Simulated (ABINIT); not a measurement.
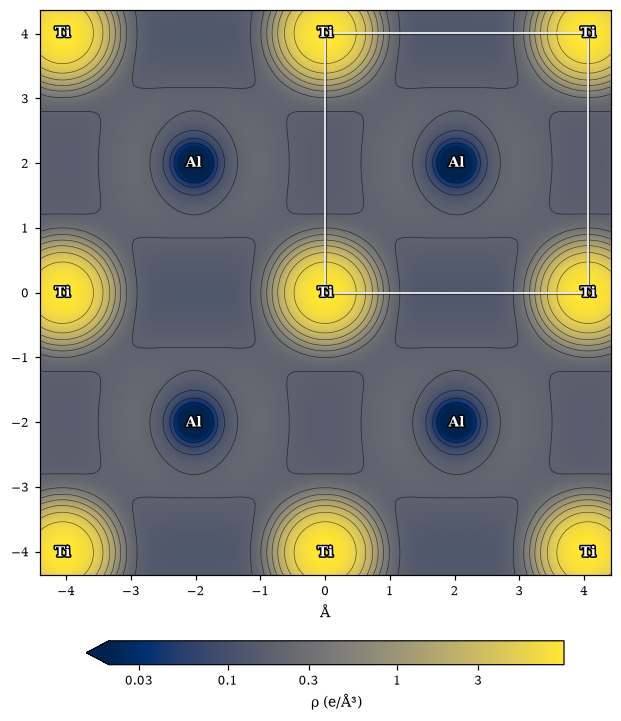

Figure. TiAl. Valence electron density on the (11̄0) plane of the conventional cell.

Space group P4/mmm; computed pressure about −4 GPa in this cell.

The calculation used Kohn-Sham DFT of a periodic cell, AM05, JTH PAW PBE v2.0 in ABINIT.

The density is the valence pseudo-density of a PAW calculation; it isn't the true density close to the nuclei.

Question: What do the fields say about this system?

Answer: Atoms in the plane: Ti and Al. Ti–Al (2.85 Å): ρ is about 0.2 e/Å³ halfway. Between the atoms the lowest density in this plane is 0.13 e/Å³.

Run time: the AM05 band structure behind this (2 atoms in its input) needed 37 s (wall time) on one thread of Arm Neoverse V1. Command: `abinit run.abi > log 2>&1`. The host was shared, so the time is rough.
